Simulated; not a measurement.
Run report: MnS, geometry relaxation (part 1 of 2)

The run: geometry relaxation of MnS (I-4m2, 4 atoms in the cell). Method and program: DFT PBE, scalar-relativistic, plane waves, PAW, spin-polarised.

The structure derives from an entry of the Crystallography Open Database. Figures and captions count atoms from 1; the log counts them from 0 in places.

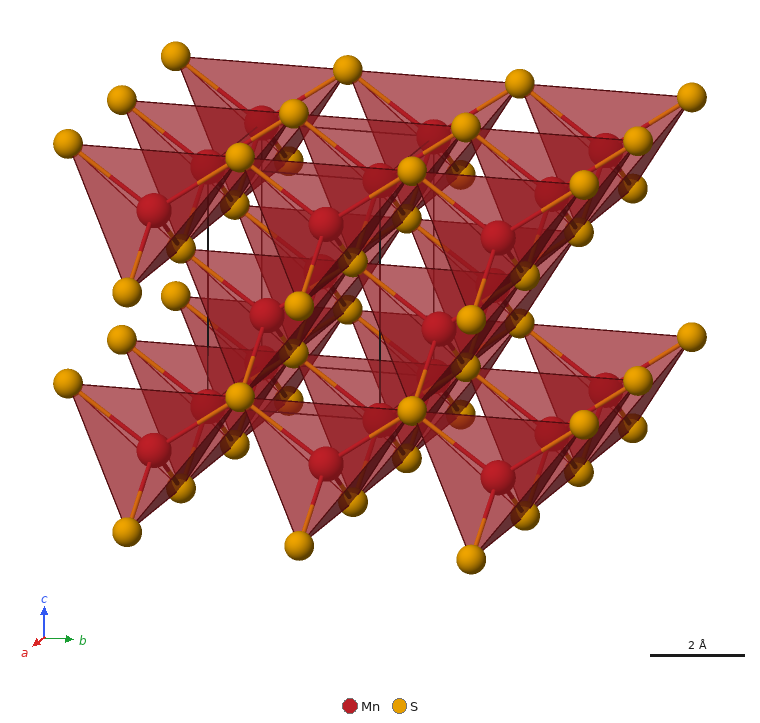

*The starting structure (polyhedral view of the cell of the calculation, repeated 2 × 2 × 1, seen slightly off an axis; polyhedra are completed across the faces of the cell).*

**The input**
```yaml
crystal:
  lattice:
    - [0.0, 2.7281517154, -2.7281517154]
    - [0.0, 2.7281517154, 2.7281517154]
    - [5.3047907612, 0.0, 0.0]
  atoms:
    - { symbol: Mn, position: [0.0, 0.0, 0.0], spin: 4.17 }
    - { symbol: S, position: [0.0, 0.5, 0.2499995628] }
    - { symbol: Mn, position: [0.5, 0.5, 0.5], spin: -4.17 }
    - { symbol: S, position: [0.5, 1.0, 0.7500004372] }
basis:
  ecutwfc: 420
  ecutrho_ratio: 4
kpoints:
  mp_grid: { grid: [6, 6, 4] }
hamiltonian:
  xc: pbe
scf:
  occupations: { method: gaussian, width: 0.05 }
output:
  forces: true
  stress: true
  eigenvalues: true
  populations: true
magnetization:
  spin_polarized: true
relax:
  f_tol: 0.01
  max_steps: 40
  cell: { stress_tol: 0.1, fix: [volume] }
```

Run as:
```bash
dft run input.yaml --threads 2 --pin off --max-ram 5120MiB --backend cpu --events-out ev --progress --plain --runs-dir out
```

**What the program printed**
```
Engine: dft, x86_64-unknown-linux-gnu
Pseudopotentials: kind: paw
Pseudopotential: Mn, paw, valence charge 15, recommended cutoff 420 eV (normal), Mn.paw
Pseudopotential: S, paw, valence charge 6, recommended cutoff 420 eV (normal), S.paw
Functional definition: PBE
  parameter kappa = 0.804
  parameter beta = 0.06672455060314922
  exchange = pbe_x(kappa = kappa, mu = beta*pi^2/3)
  correlation = pbe_c(beta = beta)
Crystal: 4 atoms, lattice volume = 78.965 Å³
Basis set: ecut = 420 eV, 1529 PW (Γ), exchange–correlation on 54×54×72 points (8 copies of the dense FFT grid, shifted against one another)
Bands: 31, of which v1, the nominal top of the filled ones, is band 21 counted from 1 (20 counted from 0)
Symmetry: 8 space group operations
Space group: P-4m2 (ITA 115), of the structure as read, at distance tolerance 4.3e-5 Å
Magnetic group: BNS 115.290 (UNI 950), of the structure as read, at distance tolerance 4.3e-5 Å
k-points: 30 of 144 (time reversal used)
Non-local potential: Mn, projectors of the file, l = 0: 3, l = 1: 2, l = 2: 3, l = 3: 1
Non-local potential: S, projectors of the file, l = 0: 2, l = 1: 2, l = 2: 2
PAW form: soft (Blöchl's): semilocal exchange-correlation on the pseudo side does not see the compensation charge
PAW one-centre angular grid: Mn, 590 points (default); XC on 64 Gauss nodes
PAW one-centre angular grid: S, 110 points (default); XC on 64 Gauss nodes
Initial density: superposition of atomic densities (chi_scale 0.1, normalization cell, long waves kept (reshape's long-wave potential 0.00 eV rms))
Starting moments: Σ|m| = 8.34 μB on 2 of 4 sites
Starting magnetic order: antiferromagnet; a translation exchanges its spin sublattices: spin-degenerate at every k-point
Initial wavefunctions: pseudopotential atomic-orbital guess
Functional: x = pbe(κ = 0.804, μ = 0.2195149727645171), c = pbe(β = 0.06672455060314922)
the translation (0.5, 0.5, 0.5) carries every atom to within crystal.symmetry.tolerance of an atom of its element with the starting moment reversed, but both spin channels are solved: the dense FFT box has an odd point count along it
SCF iter   1: F=—  HF=-9603.493622 eV  |F-HF|=—  |Δ(HF+E_count)|=         —  Δρ=4.42e-2 (↑4.42e-2 ↓4.42e-2)  dr2=4.21e0  dr2_m=3.91e-1  M=0.000 μB ∫|m|=8.597 μB  β_m=0.30  ethr=3.10e-3  ⟨swp⟩=5.0  Hψ=7195  notcnv=0
Mixer restart at iter 1: flushing history
preconditioner: auto → Resta (q_TF=auto, 2.456 Å⁻¹)  ε∞=7.3  [insulator: Δε(μ)=0.924 eV  Ē_g=8.491 eV  σ=0.050 eV  W_gap=1.00  n_scr=20 (ndim 8)  ℏωp=21.3 eV  f_vac=0.000  D(μ)=0.00/eV (n_scr^D=0)  ε∞_Penn≈7.3]
spin=Collinear: Resta preconditioning applied to the charge; magnetization (m = ρ↑ − ρ↓) channel mixes plain (no charge-response kernel on spin).
SCF iter   2: F=—  HF=-9603.916105 eV  |F-HF|=—  |Δ(HF+E_count)|=   4.22e-1  Δρ=2.03e-2 (↑2.03e-2 ↓2.03e-2)  dr2=1.12e0  dr2_m=8.25e-2  M=0.000 μB ∫|m|=8.597 μB  β_m=0.41  ethr=3.10e-3  ⟨swp⟩=2.9  Hψ=3507  notcnv=0  defer=278
SCF iter   3: F=—  HF=-9604.280046 eV  |F-HF|=—  |Δ(HF+E_count)|=   3.64e-1  Δρ=7.86e-3 (↑7.86e-3 ↓7.86e-3)  dr2=2.45e-1  dr2_m=5.84e-3  M=0.000 μB ∫|m|=8.591 μB  β_m=0.65  ethr=2.67e-3  ⟨swp⟩=2.0  Hψ=2512  notcnv=0  defer=278
SCF iter   4: F=—  HF=-9604.309966 eV  |F-HF|=—  |Δ(HF+E_count)|=         —  Δρ=4.51e-3 (↑4.50e-3 ↓4.51e-3)  dr2=2.14e-2  dr2_m=6.84e-3  M=0.000 μB ∫|m|=8.578 μB  β_m=0.65  ethr=5.83e-4  ⟨swp⟩=2.3  Hψ=3301  notcnv=0  defer=262
Mixer restart at iter 4: flushing history
SCF iter   5: F=—  HF=-9604.319086 eV  |F-HF|=—  |Δ(HF+E_count)|=   9.12e-3  Δρ=9.36e-4 (↑9.35e-4 ↓9.36e-4)  dr2=4.20e-3  dr2_m=1.64e-5  M=0.000 μB ∫|m|=8.594 μB  β_m=0.66  ethr=5.10e-5  ⟨swp⟩=2.0  Hψ=3213  notcnv=0  defer=262
SCF iter   6: F=—  HF=-9604.320094 eV  |F-HF|=—  |Δ(HF+E_count)|=   1.01e-3  Δρ=1.13e-3 (↑1.12e-3 ↓1.13e-3)  dr2=2.73e-3  dr2_m=1.37e-4  M=0.000 μB ∫|m|=8.595 μB  β_m=0.73  ethr=9.99e-6  ⟨swp⟩=2.5  Hψ=3218  notcnv=0  defer=262
SCF iter   7: F=—  HF=-9604.321537 eV  |F-HF|=—  |Δ(HF+E_count)|=   1.44e-3  Δρ=4.11e-4 (↑4.01e-4 ↓4.11e-4)  dr2=2.59e-4  dr2_m=5.28e-5  M=0.000 μB ∫|m|=8.601 μB  β_m=0.86  ethr=6.49e-6  ⟨swp⟩=3.0  Hψ=3458  notcnv=0  defer=262
SCF iter   8: F=—  HF=-9604.321705 eV  |F-HF|=—  |Δ(HF+E_count)|=   1.68e-4  Δρ=1.25e-4 (↑1.25e-4 ↓1.14e-4)  dr2=4.02e-5  dr2_m=1.40e-6  M=0.000 μB ∫|m|=8.600 μB  β_m=0.93  ethr=6.16e-7  ⟨swp⟩=2.0  Hψ=2528  notcnv=0  defer=262
SCF iter   9: F=—  HF=-9604.321721 eV  |F-HF|=—  |Δ(HF+E_count)|=   1.60e-5  Δρ=3.22e-5 (↑3.22e-5 ↓2.23e-5)  dr2=1.67e-6  dr2_m=9.03e-8  M=0.000 μB ∫|m|=8.600 μB  β_m=0.76  ethr=9.57e-8  ⟨swp⟩=2.0  Hψ=2545  notcnv=0  defer=262
SCF iter  10: F=—  HF=-9604.321721 eV  |F-HF|=—  |Δ(HF+E_count)|=   4.13e-9  Δρ=1.22e-5 (↑6.34e-6 ↓1.22e-5)  dr2=1.74e-7  dr2_m=9.84e-9  M=0.000 μB ∫|m|=8.600 μB  β_m=0.70  ethr=3.97e-9  ⟨swp⟩=2.0  Hψ=2885  notcnv=0  defer=262
SCF iter  11: F=—  HF=-9604.321721 eV  |F-HF|=—  |Δ(HF+E_count)|=   4.36e-8  Δρ=2.49e-6 (↑1.89e-6 ↓2.49e-6)  dr2=7.66e-9  dr2_m=2.61e-10  M=0.000 μB ∫|m|=8.600 μB  β_m=0.85  ethr=4.14e-10  ⟨swp⟩=2.4  Hψ=2660  notcnv=0  defer=262
SCF iter  12: F=-9604.321721 eV  HF=-9604.321721 eV  |F-HF|=7.39e-10  |Δ(HF+E_count)|=   2.51e-8  Δρ=3.89e-7 (↑3.89e-7 ↓3.80e-7)  dr2=3.72e-10  dr2_m=5.19e-12  M=0.000 μB ∫|m|=8.600 μB  ethr=1.82e-11  ⟨swp⟩=7.3  Hψ=8433  notcnv=0
SCF 1 converged in 12 iterations: F = -9604.321721 eV  dr2 = 3.72e-10
  greatest PAW one-centre occupation: 1.003 electrons in one spin orbital (limit 2), on the Mn atom at site 2 (counted from 0), in its partial waves of l = 1
relax step   1: F+E_penalty+E_count = -9604.32172120 eV  Δ(F+E_penalty+E_count) = +0.000e0 eV  max|allowed force component| = 2.595e-5 eV/Å  Δτ_max = 0.0000 Å  P = +2.361 GPa  Ω = 78.965 Å³  fix = [volume]  reactions: volume +2.361 GPa  (12 SCF iters, dr2 threshold 1.00e-7 eV, accepted)
Initial density: handed on by an earlier stage of this run
Starting moments: Σ|m| = 8.34 μB on 2 of 4 sites; this step starts from the density that it was given
Initial wavefunctions: those handed on with the density
the translation (0.5, 0.5, 0.5) carries every atom to within crystal.symmetry.tolerance of an atom of its element with the starting moment reversed, but both spin channels are solved: the dense FFT box has an odd point count along it
iter 1 solved again at ethr=1.60e-8 eV; its pass at ethr=3.10e-3 eV (dr2=6.72e-6 eV) is discarded
SCF iter   1: F=—  HF=-9604.321838 eV  |F-HF|=—  |Δ(HF+E_count)|=         —  Δρ=7.20e-5 (↑7.20e-5 ↓7.20e-5)  dr2=3.48e-6  dr2_m=2.06e-6  M=0.000 μB ∫|m|=8.601 μB  β_m=0.65  ethr=1.60e-8  ⟨swp⟩=3.0  Hψ=9754  notcnv=0
preconditioner: auto → Resta (q_TF=auto, 2.456 Å⁻¹)  ε∞=7.1  [insulator: Δε(μ)=0.959 eV  Ē_g=8.629 eV  σ=0.050 eV  W_gap=1.00  n_scr=20 (ndim 8)  ℏωp=21.3 eV  f_vac=0.011  D(μ)=0.00/eV (n_scr^D=0)  ε∞_Penn≈7.1]
spin=Collinear: Resta preconditioning applied to the charge; magnetization (m = ρ↑ − ρ↓) channel mixes plain (no charge-response kernel on spin).
SCF iter   2: F=—  HF=-9604.321847 eV  |F-HF|=—  |Δ(HF+E_count)|=   8.63e-6  Δρ=3.29e-5 (↑3.29e-5 ↓3.29e-5)  dr2=1.01e-6  dr2_m=4.26e-7  M=0.000 μB ∫|m|=8.601 μB  β_m=0.65  ethr=8.29e-9  ⟨swp⟩=2.0  Hψ=2575  notcnv=0
SCF iter   3: F=—  HF=-9604.321850 eV  |F-HF|=—  |Δ(HF+E_count)|=   3.12e-6  Δρ=9.36e-6 (↑9.36e-6 ↓9.24e-6)  dr2=1.15e-7  dr2_m=3.07e-8  M=0.000 μB ∫|m|=8.601 μB  β_m=0.72  ethr=2.42e-9  ⟨swp⟩=2.0  Hψ=2700  notcnv=0
SCF iter   4: F=—  HF=-9604.321850 eV  |F-HF|=—  |Δ(HF+E_count)|=   9.57e-8  Δρ=3.71e-6 (↑3.71e-6 ↓3.67e-6)  dr2=4.18e-8  dr2_m=1.07e-9  M=0.000 μB ∫|m|=8.601 μB  β_m=0.76  ethr=2.73e-10  ⟨swp⟩=2.0  Hψ=2959  notcnv=0
SCF iter   5: F=—  HF=-9604.321850 eV  |F-HF|=—  |Δ(HF+E_count)|=   1.88e-8  Δρ=1.52e-6 (↑1.52e-6 ↓1.50e-6)  dr2=1.57e-9  dr2_m=9.99e-10  M=0.000 μB ∫|m|=8.601 μB  β_m=0.88  ethr=9.96e-11  ⟨swp⟩=2.7  Hψ=2974  notcnv=0
SCF iter   6: F=-9604.321850 eV  HF=-9604.321850 eV  |F-HF|=2.29e-10  |Δ(HF+E_count)|=   1.75e-9  Δρ=4.03e-7 (↑4.03e-7 ↓3.94e-7)  dr2=3.99e-10  dr2_m=4.86e-12  M=0.000 μB ∫|m|=8.601 μB  ethr=3.74e-12  ⟨swp⟩=2.0  Hψ=4826  notcnv=0
SCF 2 converged in 6 iterations: F = -9604.321850 eV  dr2 = 3.99e-10
relax step   2: F+E_penalty+E_count = -9604.32185021 eV  Δ(F+E_penalty+E_count) = -1.290e-4 eV  max|allowed force component| = 9.334e-6 eV/Å  Δτ_max = 0.0000 Å  P = +2.354 GPa  Ω = 78.965 Å³  energy of the carried Pulay correction = -1.565e-9 eV  fix = [volume]  reactions: volume +2.354 GPa  (6 SCF iters, dr2 threshold 3.58e-8 eV, accepted)
the translation (0.5, 0.5, 0.5) carries every atom to within crystal.symmetry.tolerance of an atom of its element with the starting moment reversed, but both spin channels are solved: the dense FFT box has an odd point count along it
iter 1 solved again at ethr=6.97e-8 eV; its pass at ethr=3.10e-3 eV (dr2=2.93e-5 eV) is discarded
SCF iter   1: F=—  HF=-9604.321897 eV  |F-HF|=—  |Δ(HF+E_count)|=         —  Δρ=1.50e-4 (↑1.50e-4 ↓1.50e-4)  dr2=1.51e-5  dr2_m=8.87e-6  M=0.000 μB ∫|m|=8.602 μB  β_m=0.65  ethr=6.97e-8  ⟨swp⟩=3.0  Hψ=10118  notcnv=0
preconditioner: auto → Resta (q_TF=auto, 2.456 Å⁻¹)  ε∞=7.1  [insulator: Δε(μ)=0.964 eV  Ē_g=8.628 eV  σ=0.050 eV  W_gap=1.00  n_scr=20 (ndim 8)  ℏωp=21.3 eV  f_vac=0.011  D(μ)=0.00/eV (n_scr^D=0)  ε∞_Penn≈7.1]
spin=Collinear: Resta preconditioning applied to the charge; magnetization (m = ρ↑ − ρ↓) channel mixes plain (no charge-response kernel on spin).
SCF iter   2: F=—  HF=-9604.321944 eV  |F-HF|=—  |Δ(HF+E_count)|=   4.72e-5  Δρ=6.83e-5 (↑6.83e-5 ↓6.83e-5)  dr2=4.40e-6  dr2_m=1.83e-6  M=0.000 μB ∫|m|=8.602 μB  β_m=0.65  ethr=3.59e-8  ⟨swp⟩=2.1  Hψ=2574  notcnv=0
SCF iter   3: F=—  HF=-9604.321957 eV  |F-HF|=—  |Δ(HF+E_count)|=   1.35e-5  Δρ=2.04e-5 (↑2.04e-5 ↓2.04e-5)  dr2=5.25e-7  dr2_m=1.54e-7  M=0.000 μB ∫|m|=8.602 μB  β_m=0.70  ethr=1.05e-8  ⟨swp⟩=2.0  Hψ=2700  notcnv=0
SCF iter   4: F=—  HF=-9604.321958 eV  |F-HF|=—  |Δ(HF+E_count)|=   4.40e-7  Δρ=7.92e-6 (↑7.92e-6 ↓7.92e-6)  dr2=1.90e-7  dr2_m=6.49e-9  M=0.000 μB ∫|m|=8.602 μB  β_m=0.77  ethr=1.25e-9  ⟨swp⟩=2.0  Hψ=2858  notcnv=0
SCF iter   5: F=—  HF=-9604.321958 eV  |F-HF|=—  |Δ(HF+E_count)|=   1.00e-7  Δρ=3.13e-6 (↑3.12e-6 ↓3.13e-6)  dr2=6.91e-9  dr2_m=4.37e-9  M=0.000 μB ∫|m|=8.602 μB  β_m=0.89  ethr=4.51e-10  ⟨swp⟩=2.5  Hψ=2848  notcnv=0
SCF iter   6: F=—  HF=-9604.321958 eV  |F-HF|=—  |Δ(HF+E_count)|=   3.89e-9  Δρ=6.33e-7 (↑6.33e-7 ↓6.14e-7)  dr2=7.45e-10  dr2_m=4.83e-11  M=0.000 μB ∫|m|=8.602 μB  β_m=0.94  ethr=1.65e-11  ⟨swp⟩=2.0  Hψ=2604  notcnv=0
SCF iter   7: F=—  HF=-9604.321958 eV  |F-HF|=—  |Δ(HF+E_count)|=  4.38e-10  Δρ=1.62e-7 (↑1.62e-7 ↓1.42e-7)  dr2=5.45e-11  dr2_m=7.71e-12  M=0.000 μB ∫|m|=8.602 μB  β_m=0.97  ethr=1.77e-12  ⟨swp⟩=2.0  Hψ=2862  notcnv=0
SCF iter   8: F=-9604.321958 eV  HF=-9604.321958 eV  |F-HF|=1.27e-11  |Δ(HF+E_count)|=  8.19e-11  Δρ=1.06e-7 (↑4.28e-8 ↓1.06e-7)  dr2=1.78e-11  dr2_m=1.30e-12  M=0.000 μB ∫|m|=8.602 μB  ethr=1.00e-12  ⟨swp⟩=2.2  Hψ=5259  notcnv=0
SCF 3 converged in 8 iterations: F = -9604.321958 eV  dr2 = 1.78e-11
relax step   3: F+E_penalty+E_count = -9604.32195803 eV  Δ(F+E_penalty+E_count) = -1.078e-4 eV  max|allowed force component| = 4.882e-6 eV/Å  Δτ_max = 0.0000 Å  P = +2.339 GPa  Ω = 78.965 Å³  energy of the carried Pulay correction = -4.805e-9 eV  fix = [volume]  reactions: volume +2.339 GPa  (8 SCF iters, accepted)
Initial wavefunctions: pseudopotential atomic-orbital guess (no wavefunctions were taken with the density)
the translation (0.5, 0.5, 0.5) carries every atom to within crystal.symmetry.tolerance of an atom of its element with the starting moment reversed, but both spin channels are solved: the dense FFT box has an odd point count along it
iter 1 solved again at ethr=1.20e-7 eV; its pass at ethr=3.10e-3 eV (dr2=5.02e-5 eV) is discarded
```

The PBE fixed-volume relaxation behind this (4 atoms in its input) took 19 s on 2 threads of Intel Xeon Platinum 8581C (Emerald Rapids), with a peak memory of 0.47 GiB. The host was shared with other jobs. The program was a development build.
